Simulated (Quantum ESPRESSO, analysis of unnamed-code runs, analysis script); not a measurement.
# Where V_O puts its levels in Al2O3 (R-3c) (Quantum ESPRESSO)

Aim: transition levels and formation energies of V_O in Al2O3 (R-3c), from a cell of 80 host atoms with 1 O taken out.

Program: Quantum ESPRESSO 7.5. Level of theory: Quantum ESPRESSO plane-wave DFT, PBEsol, GBRV 1.5 PBEsol potentials. Results are calculated unless marked as measured.

## Step 1: Starting point

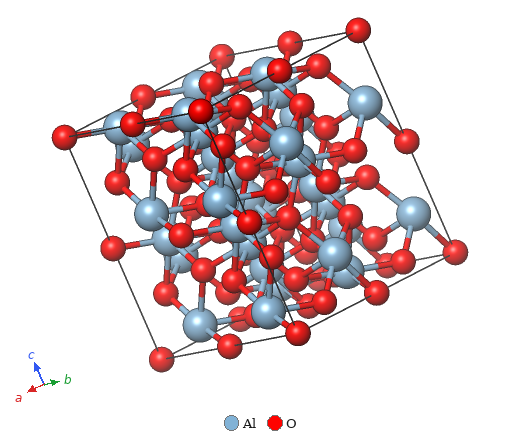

The cell as given, slightly off an axis (aluminium light blue, oxygen red). Bonds to atoms that aren't drawn are left out. Some periodic images of atoms are drawn too.

The cell holds 79 atoms: 32 Al and 47 O. Cell: a = 10.292 Å, b = 10.292 Å, c = 10.292 Å, α = 55.4°, β = 55.4°, γ = 55.4°. It derives from Al2O3 (space group R-3c). Nearest the centre at fractional (0.625, 0.278, 0.472): Al2 at 1.86 Å, Al41 at 1.86 Å, Al52 at 1.98 Å, Al53 at 1.98 Å, O79 at 2.53 Å, O16 at 2.53 Å, O57 at 2.63 Å, O18 at 2.63 Å.

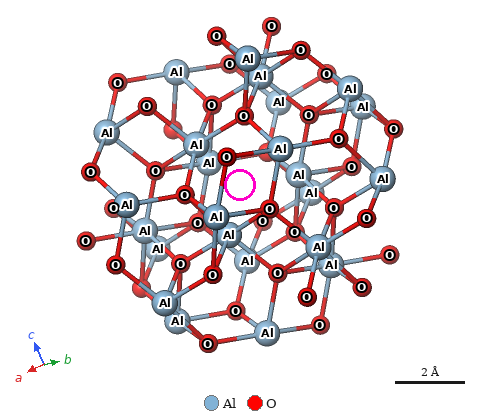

The atoms within 5 Å of the centre. A ring marks the centre wherever it is empty.

As a file:

```xyz
79
Lattice="4.7800 2.7597 8.6863 -4.7800 2.7597 8.6863 0.0000 -5.5194 8.6863" Properties=species:S:1:pos:R:3 pbc="T T T"
Al    0.0000    0.0000    8.4418
Al    0.0000    0.0000   11.1023
Al    0.0000    0.0000    1.9271
Al    0.0000    0.0000    4.5876
O     0.9281   -1.3799    5.4289
O     1.6590    0.1138    7.6005
O    -1.6590   -0.1138    5.4289
O     0.7310    1.4937    5.4289
O    -0.7310   -1.4937    7.6005
O    -0.9281    1.3799    7.6005
Al    0.0000   -2.7597   12.7850
Al    0.0000   -2.7597   15.4455
Al    0.0000   -2.7597    6.2703
Al    0.0000   -2.7597    8.9307
O     0.9281   -4.1396    9.7721
O     1.6590   -2.6459   11.9436
O    -1.6590   -2.8735    9.7721
O     0.7310   -1.2661    9.7721
O    -0.7310   -4.2534   11.9436
O    -0.9281   -1.3799   11.9436
Al   -2.3900    1.3799   12.7850
Al   -2.3900    1.3799   15.4455
Al   -2.3900    1.3799    6.2703
Al   -2.3900    1.3799    8.9307
O    -1.4619    0.0000    9.7721
O    -0.7310    1.4937   11.9436
O    -4.0490    1.2661    9.7721
O    -1.6590    2.8735    9.7721
O    -3.1210   -0.1138   11.9436
O    -3.3181    2.7597   11.9436
Al   -2.3900   -1.3799   17.1281
Al   -2.3900   -1.3799   19.7886
Al   -2.3900   -1.3799   10.6134
Al   -2.3900   -1.3799   13.2739
O    -1.4619   -2.7597   14.1152
O    -0.7310   -1.2661   16.2868
O    -4.0490   -1.4937   14.1152
O    -1.6590    0.1138   14.1152
O    -3.1210   -2.8735   16.2868
O    -3.3181    0.0000   16.2868
Al    2.3900    1.3799   12.7850
Al    2.3900    1.3799   15.4455
Al    2.3900    1.3799    6.2703
Al    2.3900    1.3799    8.9307
O     3.3181    0.0000    9.7721
O     4.0490    1.4937   11.9436
O     0.7310    1.2661    9.7721
O     3.1210    2.8735    9.7721
O     1.4619    2.7597   11.9436
Al    2.3900   -1.3799   17.1281
Al    2.3900   -1.3799   19.7886
Al    2.3900   -1.3799   10.6134
Al    2.3900   -1.3799   13.2739
O     3.3181   -2.7597   14.1152
O     4.0490   -1.2661   16.2868
O     0.7310   -1.4937   14.1152
O     3.1210    0.1138   14.1152
O     1.6590   -2.8735   16.2868
O     1.4619    0.0000   16.2868
Al    0.0000    2.7597   17.1281
Al    0.0000    2.7597   19.7886
Al    0.0000    2.7597   10.6134
Al    0.0000    2.7597   13.2739
O     0.9281    1.3799   14.1152
O     1.6590    2.8735   16.2868
O    -1.6590    2.6459   14.1152
O     0.7310    4.2534   14.1152
O    -0.7310    1.2661   16.2868
O    -0.9281    4.1396   16.2868
Al    0.0000    0.0000   21.4713
Al    0.0000    0.0000   24.1317
Al    0.0000    0.0000   14.9565
Al    0.0000    0.0000   17.6170
O     0.9281   -1.3799   18.4584
O     1.6590    0.1138   20.6299
O    -1.6590   -0.1138   18.4584
O     0.7310    1.4937   18.4584
O    -0.7310   -1.4937   20.6299
O    -0.9281    1.3799   20.6299
```

Known beforehand: the electronic dielectric constant, (3.30, 3.30, 3.26) along x, y and z, and the static one, (9.71, 9.71, 11.85) along x, y and z, from a response run on this crystal (DFPT, PBEsol, ph.x of Quantum ESPRESSO) at that run's own cell.

The cell's shortest repeat is 9.6 Å.

## Step 2: Quantum ESPRESSO: the charge states

Each charge needs its own total energy at its own relaxed structure. These runs start from structures relaxed at a lower cutoff in the same cell. A uniform background keeps charged cells neutral.

Method: Quantum ESPRESSO plane-wave DFT, PBEsol, GBRV 1.5 PBEsol potentials. One state in full; the table below says how the others differ.

The input, pw.in:

```
&CONTROL
  calculation = 'relax'
  prefix = 'pwscf'
  outdir = './tmp'
  pseudo_dir = './pseudo'
  tprnfor = .true.
  disk_io = 'low'
  nstep = 70
  forc_conv_thr = 0.00097
  etot_conv_thr = 0.0001
/
&SYSTEM
  ibrav = 0
  nat = 79
  ntyp = 2
  ecutwfc = 40
  ecutrho = 324
  nbnd = 192
  occupations = 'fixed'
  tot_charge = 2
  nosym = .true.
/
&ELECTRONS
  conv_thr = 8d-08
  electron_maxstep = 100
  mixing_beta = 0.5
/
&IONS
  ion_dynamics = 'bfgs'
/
ATOMIC_SPECIES
Al    26.9815 al_pbesol_v1.uspp.F.UPF
O     15.9990 o_pbesol_v1.2.uspp.F.UPF
CELL_PARAMETERS angstrom
   4.7799813494    2.7597235716    8.6862846280
  -4.7799813494    2.7597235716    8.6862846280
   0.0000000000   -5.5194471434    8.6862846280
ATOMIC_POSITIONS crystal
Al     0.3217824467    0.3212948715    0.3210611801
Al     0.3961030184    0.4465857200    0.4181173530
[... 13 atom lines left out ...]
O      0.4792131199    0.1298311892    0.7644130478
[... 1 atom line left out ...]
O      0.3797599763    0.2254391934    0.5264580046
[... 22 atom lines left out ...]
Al     0.8543914737    0.3315262834    0.3030938179
[... 3 atom lines left out ...]
O      0.7177328662    0.0369945073    0.3782101124
[... 1 atom line left out ...]
O      0.5276508466    0.3756331195    0.2287572126
[... 4 atom lines left out ...]
Al     0.5675127917    0.0554849374    0.5845762140
Al     0.6828859823    0.1650802216    0.6941782453
[... 2 atom lines left out ...]
O      0.5327505693    0.3714798032    0.7125517379
O      0.8706492286    0.2232522367    0.5241867637
[... 6 atom lines left out ...]
O      0.7229326415    0.5210256567    0.3739251927
[... 14 atom lines left out ...]
O      0.7712427335    0.9852687354    0.6198120845
K_POINTS crystal
1
0.25 0.25 0.25 1.0
```

The input, pp_potential.in:

```
&INPUTPP
  prefix = 'pwscf'
  outdir = './tmp'
  filplot = 'potential.dat'
  plot_num = 11
/
&PLOT
  nfile = 1
  filepp(1) = 'potential.dat'
  iflag = 3
  output_format = 6
  fileout = 'potential.cube'
/
```

Launch:

```sh
OMP_NUM_THREADS=1 mpirun -n 8 pw.x -in pw.in > pw.out
OMP_NUM_THREADS=1 mpirun -n 8 pp.x -in pp_potential.in > pp_potential.out
```

The log of the run:

```text
[shortened: banners, details of potentials and solvers, and blank lines are left out]
     one sub-group per band group will be used
     scalapack distributed-memory algorithm (size of sub-group:  2*  2 procs)
     bravais-lattice index     =            0
     lattice parameter (alat)  =      19.4482  a.u.
     unit-cell volume          =    4639.5269 (a.u.)^3
     number of atoms/cell      =           79
     number of atomic types    =            2
     number of electrons       =       376.00
     number of Kohn-Sham states=          192
     kinetic-energy cutoff     =      40.0000  Ry
     charge density cutoff     =     324.0000  Ry
     scf convergence threshold =      8.0E-08
     mixing beta               =       0.5000
     number of iterations used =            8  plain     mixing
     energy convergence thresh.=      1.0E-04
     force convergence thresh. =      9.7E-04
     Exchange-correlation= SLA  PW   PSX  PSC
                           (   1   4  10   8   0   0   0)
     nstep                     =           70
     crystal axes: (cart. coord. in units of alat)
               a(1) = (   0.464457   0.268155   0.844022 )
               a(2) = (  -0.464457   0.268155   0.844022 )
               a(3) = (   0.000000  -0.536309   0.844022 )
     PseudoPot. # 1 for Al read from file:
     al_pbesol_v1.uspp.F.UPF
     Pseudo is Ultrasoft + core correction, Zval =  3.0
[...]
PseudoPot. # 2 for O  read from file:
     o_pbesol_v1.2.uspp.F.UPF
     Pseudo is Ultrasoft + core correction, Zval =  6.0
[...]
atomic species   valence    mass     pseudopotential
     Al                3.00    26.98150     Al( 1.00)
[...]
k = 0.0000 0.0000 0.2962 ( 19818 PWs)   bands (ev):
   -11.6733 -11.1715 -10.8173 -10.7452 -10.6674 -10.6467 -10.5974 -10.5853
[...]
highest occupied, lowest unoccupied level (ev):     7.3001   11.0064
!    total energy              =   -1740.18060522 Ry
     estimated scf accuracy    <          5.9E-09 Ry
[...]
convergence has been achieved in  10 iterations
     Forces acting on atoms (cartesian axes, Ry/au):
     atom    1 type  1   force =    -0.00008123    0.00003672    0.00001411
[...]
Total force =     0.009471     Total SCF correction =     0.000092
[...]
number of scf cycles    =   1
     number of bfgs steps    =   0
     energy             new  =   -1740.1806052219 Ry
     new trust radius        =       0.0022438410 bohr
[...]
ATOMIC_POSITIONS (crystal)
Al               0.3217794103        0.3213008281        0.3210591198
[...]
Self-consistent Calculation
[...]
k = 0.0000 0.0000 0.2962 ( 19818 PWs)   bands (ev):
   -11.6723 -11.1705 -10.8158 -10.7435 -10.6658 -10.6451 -10.5956 -10.5840
[...]
highest occupied, lowest unoccupied level (ev):     7.2991   11.0001
!    total energy              =   -1740.18072041 Ry
[...]
convergence has been achieved in   6 iterations
     Forces acting on atoms (cartesian axes, Ry/au):
     atom    1 type  1   force =     0.00008964    0.00002617    0.00003796
[...]
Total force =     0.002919     Total SCF correction =     0.000028
[...]
bfgs converged in   3 scf cycles and   2 bfgs steps
[...]
End of BFGS Geometry Optimization
     Final energy             =   -1740.1807204139 Ry
[...]
ATOMIC_POSITIONS (crystal)
Al               0.3217874939        0.3212967153        0.3210630588
[...]
JOB DONE.
```

The job ended after 92 s (8 MPI ranks of Arm Neoverse V1, shared host; peak memory 2.3 GiB).

The runs, on 8 MPI ranks of Arm Neoverse V1, shared host:

```
charge  moment held (μB)                k-points  occupations    outcome  force calls  largest force component (eV/Å)     time
    +2           no spin  one point at (¼, ¼, ¼)        fixed  converged            3                           0.017     92 s
     0           no spin  one point at (¼, ¼, ¼)        fixed  converged            3                           0.014     93 s
    +1                 1  one point at (¼, ¼, ¼)        fixed  converged            3                           0.012  3.1 min
```

## Step 3: Corrections and levels

A charged cell interacts with its periodic copies and the background. The energy of a point charge, screened by the host's static dielectric constant, removes the leading part. The potential at far atoms (Gaussian weight of 0.7 Å), less the host's and less the model's, gives a shift, which enters times the charge.

The host is the defect-free supercell at the same k-points; band edges come from the unit cell, dense mesh. Chemical potentials: Al (fcc) and O (O2 molecule), in the same program.

Quantum ESPRESSO, by state, in eV:

```csv
charge,moment (μB),"energy over the host, electrons at the valence top",point-charge term,shift at far sites,its spread,correction
+2,0,437.642,0.908,-0.204,0.084,0.501
0,0,443.273,0.000,-0.107,0.017,0.000
+1,1,440.440,0.227,-0.157,0.036,0.070
```

Potentials at atomic sites for charge +2, some of the atoms:

| atom | distance from the model charge, at the starting site (Å) | potential less the host's (eV) | point-charge model (eV) |
| --- | --- | --- | --- |
| Al2 | 2.148 | -0.567 | -0.407 |
| O79 | 2.428 | -0.102 | -0.251 |
| O47 | 2.672 | -0.161 | -0.215 |
| O46 | 2.876 | -0.129 | -0.101 |
| Al63 | 3.585 | -0.040 | 0.036 |
| O7 | 3.906 | -0.570 | 0.073 |
| Al32 | 4.205 | -0.120 | 0.110 |
| Al13 | 4.343 | -0.001 | 0.109 |
| O8 | 4.522 | -0.124 | 0.124 |
| O27 | 4.605 | 0.002 | 0.146 |
| O19 | 4.759 | 0.025 | 0.114 |
| O17 | 4.834 | -0.041 | 0.139 |
| O69 | 5.062 | -0.038 | 0.151 |
| O68 | 5.133 | -0.010 | 0.117 |
| Al24 | 5.297 | -0.035 | 0.182 |
| O75 | 5.406 | -0.171 | 0.151 |

Levels between the charges obtained, the lowest state of each, in eV from the valence top:

```
  level  corrected  uncorrected
(+2/+1)      2.368        2.798
 (+1/0)      2.763        2.833
```

Limit set by the element alone; other compounds of these elements are not counted. Chemical potentials from the elements' reference states: Al 0.00 eV, O -5.17 eV. Formation energies (Al-rich), with the Fermi level at the valence top and at the conduction bottom (gap 5.99 eV):

| charge | at valence top (eV) | at conduction bottom (eV) | correction included (eV) |
| --- | --- | --- | --- |
| +2 | -3.48 | 8.50 | 0.50 |
| +1 | -1.11 | 4.88 | 0.07 |
| 0 | 1.66 | 1.66 | 0.00 |

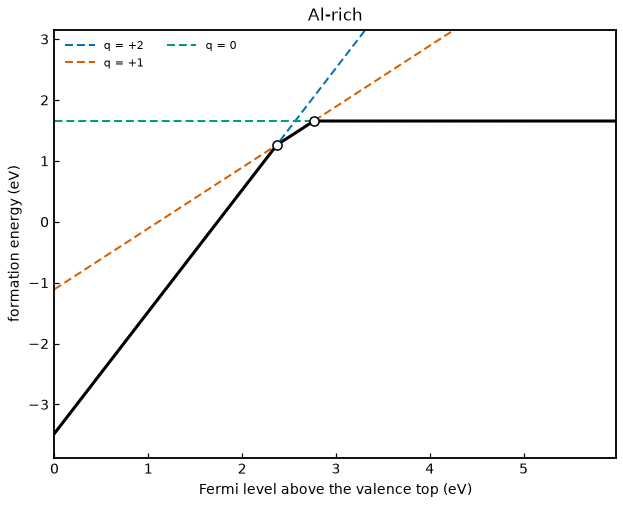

Formation energy against Fermi level; the thick line follows the lowest charge state and circles mark the transition levels.

Limit set by the element alone; other compounds of these elements are not counted. Chemical potentials from the elements' reference states: O 0.00 eV, Al -7.75 eV. Formation energies (O-rich), with the Fermi level at the valence top and at the conduction bottom (gap 5.99 eV):

```
charge  at valence top (eV)  at conduction bottom (eV)  correction included (eV)
    +2                 1.69                      13.67                      0.50
    +1                 4.06                      10.05                      0.07
     0                 6.82                       6.82                      0.00
```

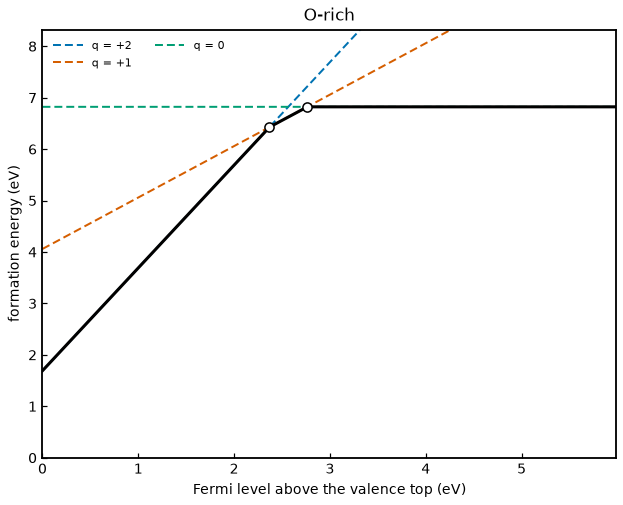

Formation energy against Fermi level; the thick line follows the lowest charge state and circles mark the transition levels.

## Step 4: Outcome

* gap of the host: 5.99 eV
* level (plus 2/plus 1): 2.37 eV above the valence top
* level (plus 1/0): 2.76 eV above the valence top
* formation energy at charge plus 2, Fermi level at the valence top, the exchanged atoms from their elements: 1.69 eV
* formation energy at charge plus 1, Fermi level at the valence top, the exchanged atoms from their elements: 4.06 eV
* formation energy at charge 0, Fermi level at the valence top, the exchanged atoms from their elements: 6.82 eV

**Reading.** With Quantum ESPRESSO, V_O has (+2/+1) at 2.37 and (+1/0) at 2.76 eV above the valence top, in a gap of 5.99 eV (charges 0 to +2 were run). The largest correction, 0.501 eV at charge +2, is 0.908 eV from the point charge and -0.408 eV from the shift. The potential shift scatters over the far sites; times the charge that is up to 0.17 eV, a measure of how far the corrections hold. Under Al-rich conditions the lowest formation energy of the charges run is negative for Fermi levels from 0.00 to 1.74 eV. The elemental reference is the O2 molecule, taken at 0 K, with no correction of the binding and no zero-point energy. Keep in mind: one k-point off the zone centre stands for the whole zone; PBEsol makes the gap too small and tends to spread out bound carriers.

[Logs are printed without paths, hosts, clocks, repeated set-up lines and the standing remarks that a program may print on its own settings, such as how far it seeks lower states.]

[Hosts, paths, dates, database ids (printed as entryN), source tags and the programs' standing remarks are cut or masked in the printed files.]

[Where a table of states has a column of steps, it counts the stored structures, which are thinned; the runs took as many ionic steps or more.]

[For some hosts the program warned that the k-mesh of the response run may be too coarse for force constants and the static dielectric constant; such warnings are not shown here.]
